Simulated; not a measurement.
# Run report: Si3H6O, molecular dynamics (part 1 of 2)

The run: molecular dynamics of Si3H6O, SMILES O[SiH]1[SiH2][SiH2]1. Method and program: UKS BLYP/def2-SVP.

The geometry comes from this level: PBE0-D4/def2-TZVP. Figures and captions count atoms from 1; the log counts them from 0 in places.

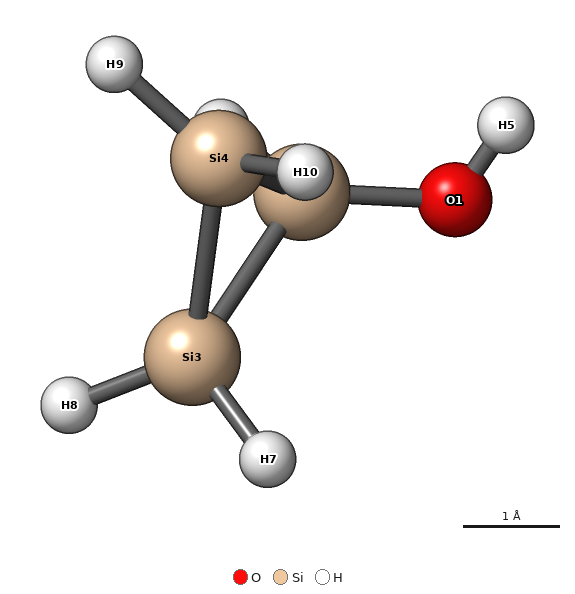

**Figure 1.** The structure as given in the input (ball-and-stick view, seen at a tilt; atoms are numbered from 1 in the order of the input).

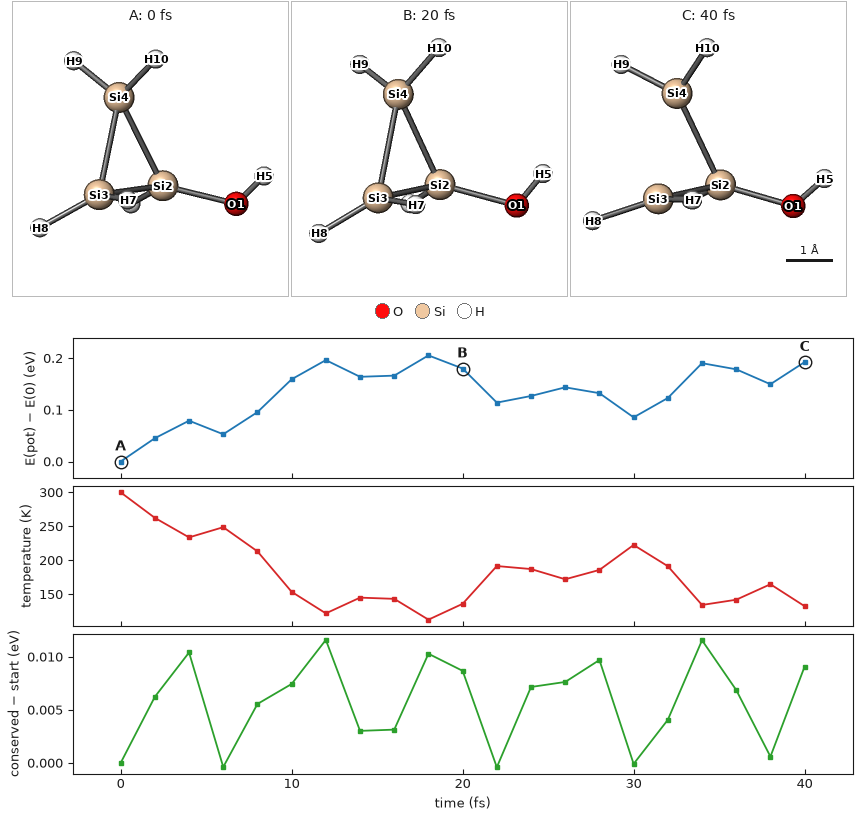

**Figure 2.** Frames of the molecular dynamics (ball-and-stick, seen at a tilt) above the curves, on which the letters mark them. The trajectory kept here has 21 frames over 40 fs. The temperature starts at 300 K, ranges from 113 to 300 K and averages 169 K over the second half. The potential energy ends 0.192 eV above its first value. The conserved quantity stays within 0.012 eV. After an unweighted best fit of the last frame on the first, the root-mean-square displacement is 0.19 Å.

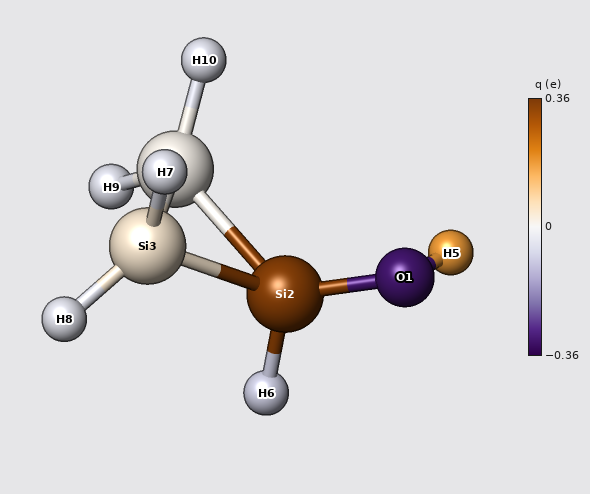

**Figure 3.** Mulliken charges, as the colour of each atom (ball-and-stick view, seen at a tilt; atoms are numbered from 1 in the order of the input). By element: O −0.32, Si +0.01 to +0.35 and H −0.08 to +0.18 e.

The input that produced these results follows, with the program's output.

## Input
```yaml
crystal:
  periodic: [false, false, false]
  atoms:
    - {symbol: O, position_ang: [-1.435380, 0.508550, -1.856921]}
    - {symbol: Si, position_ang: [-0.998930, 0.224473, -0.293486]}
    - {symbol: Si, position_ang: [0.432347, -1.472060, 0.346165]}
    - {symbol: Si, position_ang: [1.030769, 0.781216, 0.693083]}
    - {symbol: H, position_ang: [-1.445970, 1.423772, -2.143205]}
    - {symbol: H, position_ang: [-2.113708, 0.394562, 0.678650]}
    - {symbol: H, position_ang: [1.296688, -2.096423, -0.687286]}
    - {symbol: H, position_ang: [0.052893, -2.421322, 1.422955]}
    - {symbol: H, position_ang: [1.090352, 1.445733, 2.020269]}
    - {symbol: H, position_ang: [2.174039, 1.160299, -0.177223]}
basis:
  gaussian: {orbitals: def2-SVP}
magnetization: {spin_polarized: true, initial_magnetization: 0}
hamiltonian: {xc: {name: BLYP}}
md: {timestep: 2 fs, n_steps: 20, ensemble: nvt_nose_hoover, temperature: 300, initial_velocities: maxwell_boltzmann, seed: 296}
```

Launch command:
```bash
dft run in.yaml --threads 2 --pin off --events-out ev --progress --plain --max-ram 4352MiB
```

## Log
```
Functional definition: BLYP
  name "BLYP"
  cite "Becke, Phys. Rev. A 38, 3098 (1988) doi:10.1103/PhysRevA.38.3098"
  cite "Lee, Yang & Parr, Phys. Rev. B 37, 785 (1988) doi:10.1103/PhysRevB.37.785"
  parameter beta = 0.0042
  parameter a = 0.04918
  parameter b = 0.132
  parameter c = 0.2533
  parameter d = 0.349
  exchange = b88_x(beta = beta)
  correlation = lyp_c(a = a, b = b, c = c, d = d)
1079 factors; their error is unknown
mean field evaluation 1: about -25760.8787 eV, gradient 4.0e1 eV
mean field evaluation 2: about -25726.1457 eV, gradient 9.8e1 eV
mean field evaluation 4: about -25766.8089 eV, gradient 5.9e0 eV
mean field evaluation 8: about -25767.0801 eV, gradient 1.1e-1 eV
mean field evaluation 16: about -25766.9800 eV, gradient 2.1e-4 eV
mean field -25766.98001896 eV, -946.9190502104 hartree, gradient 4.9e-5 eV, S^2 0.000000; 0 other end points of the search recorded, 0 dependent functions left out
the calculation of the forces begins
reference -25766.98039044 eV, -946.9190638620 hartree; 28, 28 occupied and 70, 70 virtual orbitals, 1079 factors
md step     0: t =     0.00 fs  T =   300.0 K  F+E_penalty+E_count = -25766.98001896 eV  E_kin = 0.310224 eV  conserved = -25766.66979496 eV  (30 SCF iters)
these checks for a lower state are left out or cut short: starts, cluster_reference, orbital_swaps, neighbouring_geometries, increment
1079 factors; their error is unknown
mean field -25766.93492334 eV, -946.9173929770 hartree, gradient 1.2e-5 eV, S^2 0.000000; 0 other end points of the search recorded, 0 dependent functions left out
[... from here on the field's lines of each further geometry are left out, up to the last ...]
md step     1: t =     2.00 fs  T =   262.4 K  F+E_penalty+E_count = -25766.93492334 eV  E_kin = 0.271362 eV  conserved = -25766.66356516 eV  (29 SCF iters)
md step     2: t =     4.00 fs  T =   233.7 K  F+E_penalty+E_count = -25766.90102548 eV  E_kin = 0.241667 eV  conserved = -25766.65938989 eV  (30 SCF iters)
md step     3: t =     6.00 fs  T =   248.7 K  F+E_penalty+E_count = -25766.92727150 eV  E_kin = 0.257191 eV  conserved = -25766.67017948 eV  (30 SCF iters)
md step     4: t =     8.00 fs  T =   213.1 K  F+E_penalty+E_count = -25766.88442193 eV  E_kin = 0.220382 eV  conserved = -25766.66423997 eV  (30 SCF iters)
md step     5: t =    10.00 fs  T =   153.6 K  F+E_penalty+E_count = -25766.82083895 eV  E_kin = 0.158808 eV  conserved = -25766.66235561 eV  (30 SCF iters)
md step     6: t =    12.00 fs  T =   121.9 K  F+E_penalty+E_count = -25766.78374616 eV  E_kin = 0.126014 eV  conserved = -25766.65820437 eV  (30 SCF iters)
md step     7: t =    14.00 fs  T =   145.0 K  F+E_penalty+E_count = -25766.81606361 eV  E_kin = 0.149970 eV  conserved = -25766.66677537 eV  (31 SCF iters)
md step     8: t =    16.00 fs  T =   143.2 K  F+E_penalty+E_count = -25766.81379974 eV  E_kin = 0.148112 eV  conserved = -25766.66665780 eV  (32 SCF iters)
md step     9: t =    18.00 fs  T =   112.6 K  F+E_penalty+E_count = -25766.77465388 eV  E_kin = 0.116428 eV  conserved = -25766.65950772 eV  (31 SCF iters)
md step    10: t =    20.00 fs  T =   135.9 K  F+E_penalty+E_count = -25766.80003224 eV  E_kin = 0.140564 eV  conserved = -25766.66111884 eV  (31 SCF iters)
md step    11: t =    22.00 fs  T =   191.5 K  F+E_penalty+E_count = -25766.86604117 eV  E_kin = 0.198055 eV  conserved = -25766.67019861 eV  (30 SCF iters)
md step    12: t =    24.00 fs  T =   187.1 K  F+E_penalty+E_count = -25766.85318107 eV  E_kin = 0.193463 eV  conserved = -25766.66263932 eV  (32 SCF iters)
md step    13: t =    26.00 fs  T =   172.0 K  F+E_penalty+E_count = -25766.83642571 eV  E_kin = 0.177913 eV  conserved = -25766.66216627 eV  (30 SCF iters)
md step    14: t =    28.00 fs  T =   185.8 K  F+E_penalty+E_count = -25766.84777110 eV  E_kin = 0.192122 eV  conserved = -25766.66009901 eV  (31 SCF iters)
md step    15: t =    30.00 fs  T =   222.5 K  F+E_penalty+E_count = -25766.89458009 eV  E_kin = 0.230120 eV  conserved = -25766.66988598 eV  (30 SCF iters)
md step    16: t =    32.00 fs  T =   191.3 K  F+E_penalty+E_count = -25766.85708488 eV  E_kin = 0.197820 eV  conserved = -25766.66573273 eV  (31 SCF iters)
md step    17: t =    34.00 fs  T =   134.2 K  F+E_penalty+E_count = -25766.78969965 eV  E_kin = 0.138800 eV  conserved = -25766.65824025 eV  (31 SCF iters)
md step    18: t =    36.00 fs  T =   141.9 K  F+E_penalty+E_count = -25766.80156321 eV  E_kin = 0.146787 eV  conserved = -25766.66292584 eV  (30 SCF iters)
md step    19: t =    38.00 fs  T =   164.7 K  F+E_penalty+E_count = -25766.83043034 eV  E_kin = 0.170352 eV  conserved = -25766.66919799 eV  (32 SCF iters)
the calculation of the forces begins
reference -25766.78792194 eV, -946.9119907751 hartree; 28, 28 occupied and 70, 70 virtual orbitals, 1079 factors
1079 factors; their error is unknown
mean field evaluation 192: about -25766.7875 eV, gradient 2.3e-2 eV
mean field -25766.78754427 eV, -946.9119768959 hartree, gradient 1.5e-5 eV, S^2 0.000000; 1 other end points of the search recorded, 0 dependent functions left out
the calculation of the forces begins
reference -25766.78792194 eV, -946.9119907751 hartree; 28, 28 occupied and 70, 70 virtual orbitals, 1079 factors
md step    20: t =    40.00 fs  T =   132.4 K  F+E_penalty+E_count = -25766.78754427 eV  E_kin = 0.136950 eV  conserved = -25766.66071571 eV  (32 SCF iters)
Total energy: -25766.78792194 eV, -946.9119907751 hartree
Atom 0 at    -1.415108     0.423643    -1.869392 Å, force    -0.248354    -0.661400    -0.478260 eV/Å
Atom 1 at    -1.024944     0.265392    -0.268825 Å, force    -0.299438     0.022918     1.674264 eV/Å
Atom 2 at     0.389730    -1.544542     0.300966 Å, force     0.330637     0.920674     0.672366 eV/Å
Atom 3 at     1.069718     0.861469     0.714374 Å, force     0.215842    -0.853973    -0.066333 eV/Å
Atom 4 at    -1.351487     1.291302    -2.271552 Å, force     0.037671     0.796096    -0.336981 eV/Å
Atom 5 at    -2.217379     0.603459     0.717105 Å, force     0.746008    -0.291596    -0.644496 eV/Å
Atom 6 at     1.246334    -2.025442    -0.807003 Å, force     0.074771    -0.167523    -0.318073 eV/Å
Atom 7 at     0.392078    -2.516160     1.471385 Å, force    -0.274575     0.189308    -0.309248 eV/Å
Atom 8 at     1.143227     1.252541     2.175300 Å, force    -0.201213     0.096807    -0.231295 eV/Å
Atom 9 at     2.346749     1.291968     0.005882 Å, force    -0.381348    -0.051312     0.038056 eV/Å
Dipole moment:    -0.095188     0.271633    -0.157104 e Å
```

## Trajectory as extended XYZ (Å, eV, eV/Å), 21 frames, from step=0 to step=20
```
10
Properties=species:S:1:pos:R:3:forces:R:3 step=0 time_fs=0.0 energy=-25766.98002 temperature=300.0
O    -1.4354    0.5085   -1.8569   -0.3187  -0.5513  -0.9310
Si   -0.9989    0.2245   -0.2935    0.0507  -0.0760   0.7378
Si    0.4323   -1.4721    0.3462    0.0268  -0.2287   0.0307
Si    1.0308    0.7812    0.6931    0.1466   0.1852   0.1072
H    -1.4460    1.4238   -2.1432   -0.0218   0.7643  -0.2689
H    -2.1137    0.3946    0.6786   -0.2165   0.0217   0.2032
H     1.2967   -2.0964   -0.6873    0.1479  -0.1305  -0.1746
H     0.0529   -2.4213    1.4230   -0.0577  -0.1817   0.1889
H     1.0904    1.4457    2.0203    0.0336   0.1190   0.2432
H     2.1740    1.1603   -0.1772    0.2091   0.0780  -0.1364
10
Properties=species:S:1:pos:R:3:forces:R:3 step=1 time_fs=2.0 energy=-25766.93492 temperature=262.4
O    -1.4346    0.5034   -1.8593   -0.2526   0.4495  -1.0940
Si   -0.9961    0.2258   -0.2857    0.7810  -0.1356  -0.2815
Si    0.4279   -1.4765    0.3455    0.3451  -0.3861  -0.4163
Si    1.0353    0.7844    0.6923    0.0072   0.2857   0.3809
H    -1.4366    1.4436   -2.1408   -0.0046  -0.2958   0.0630
H    -2.0856    0.3814    0.6266   -1.0796   0.1583   0.9923
H     1.2886   -2.1032   -0.7405   -0.1622   0.1060   0.2727
H     0.0274   -2.4410    1.4009    0.0057  -0.1844   0.2089
H     1.0159    1.4944    2.0187    0.1158  -0.0624  -0.0254
H     2.1528    1.2121   -0.1871    0.2442   0.0648  -0.1008
10
Properties=species:S:1:pos:R:3:forces:R:3 step=2 time_fs=4.0 energy=-25766.90102 temperature=233.7
O    -1.4345    0.4993   -1.8643   -0.1462   0.7759  -0.9259
Si   -0.9922    0.2269   -0.2784    0.6509  -0.0732  -0.6486
Si    0.4239   -1.4815    0.3442    0.4464  -0.5644  -0.5576
Si    1.0398    0.7880    0.6921    0.0082   0.4725   0.5329
H    -1.4275    1.4521   -2.1361   -0.0092  -0.6846   0.1655
H    -2.0988    0.3743    0.6125   -1.0877   0.1672   1.0284
H     1.2743   -2.1058   -0.7833   -0.3155   0.2315   0.5446
H     0.0022   -2.4678    1.3867    0.1153  -0.0591   0.0966
H     0.9458    1.5407    2.0162    0.2158  -0.2531  -0.2828
H     2.1409    1.2663   -0.2009    0.1220  -0.0128   0.0469
10
Properties=species:S:1:pos:R:3:forces:R:3 step=3 time_fs=6.0 energy=-25766.92727 temperature=248.7
O    -1.4347    0.4970   -1.8716   -0.0382  -0.1580  -0.2994
Si   -0.9875    0.2279   -0.2719   -0.3872   0.0741  -0.3390
Si    0.4205   -1.4873    0.3421    0.3167  -0.6324  -0.4020
Si    1.0444    0.7923    0.6925    0.0590   0.6141   0.4830
H    -1.4187    1.4344   -2.1250   -0.0096   0.2010  -0.1132
H    -2.1536    0.3736    0.6378   -0.1759   0.0621   0.3220
H     1.2479   -2.0996   -0.8053   -0.2617   0.2098   0.5429
H    -0.0186   -2.4968    1.3763    0.2298   0.1065  -0.0435
H     0.8840    1.5774    2.0028    0.3046  -0.3556  -0.3652
H     2.1337    1.3201   -0.2129   -0.0376  -0.1217   0.2143
10
Properties=species:S:1:pos:R:3:forces:R:3 step=4 time_fs=8.0 energy=-25766.88442 temperature=213.1
O    -1.4350    0.4944   -1.8796    0.0468  -0.7570   0.1916
Si   -0.9832    0.2290   -0.2659   -1.3236   0.1917  -0.0655
Si    0.4176   -1.4939    0.3395    0.0294  -0.4890  -0.0500
Si    1.0490    0.7974    0.6937    0.0697   0.5990   0.2763
H    -1.4103    1.4244   -2.1182   -0.0018   0.7513  -0.2697
H    -2.2152    0.3753    0.6754    0.6684  -0.0235  -0.3168
H     1.2115   -2.0854   -0.8064   -0.0206   0.0530   0.2618
H    -0.0307   -2.5217    1.3643    0.3011   0.2085  -0.1075
H     0.8339    1.6004    1.9755    0.3489  -0.3271  -0.2240
H     2.1250    1.3692   -0.2167   -0.1183  -0.2069   0.3038
```

Timing: the run behind this (10 atoms in its input) needed 63 s (wall time) on 2 threads of Arm Neoverse V1. The host was shared with other jobs. The program was a development build.
